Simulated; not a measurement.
# Free energy of KBr against volume

KBr, cubic, space group Fm3̄m (No. 225). Phonons at six volumes (LDA) give the vibrational free energy that is added to the static energy. Triangles mark the minima; the curves are shifted so that they don't overlap.

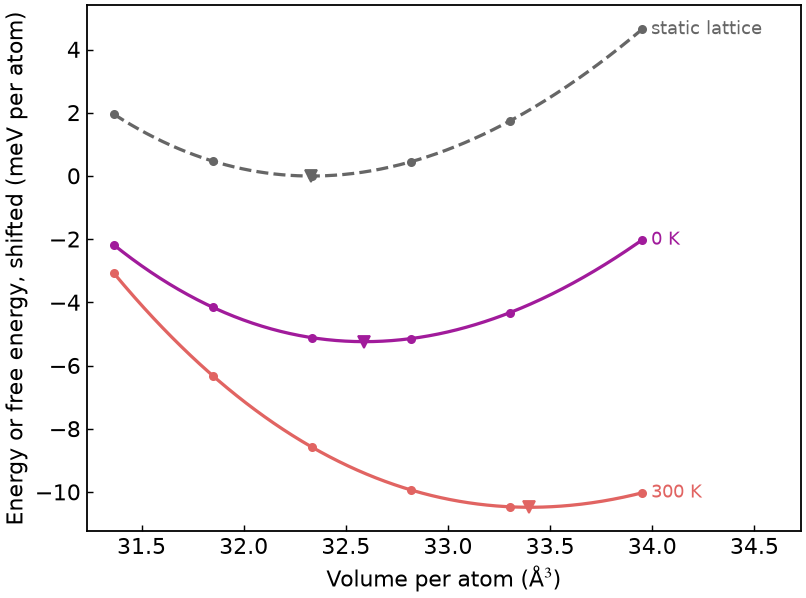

Zero-point vibrations alone move the best volume from 32.33 to 32.59 Å³ per atom, by 0.80 %. At 300 K the minimum lies at 33.40 Å³, 2.5 % above that at 0 K. Where phonons soften on expansion, a larger volume gains entropy, and with temperature that outweighs the elastic cost.

Unless a measurement is named, the values are calculated.

Measured cost: 81 s on 4 threads of Intel Xeon Platinum 8375C at 2.90GHz (Ice Lake), shared host (DFPT phonons, LDA, KBr, 2 atoms, k-mesh 8×8×8, cutoff 420 eV, q-mesh 4×4×4).
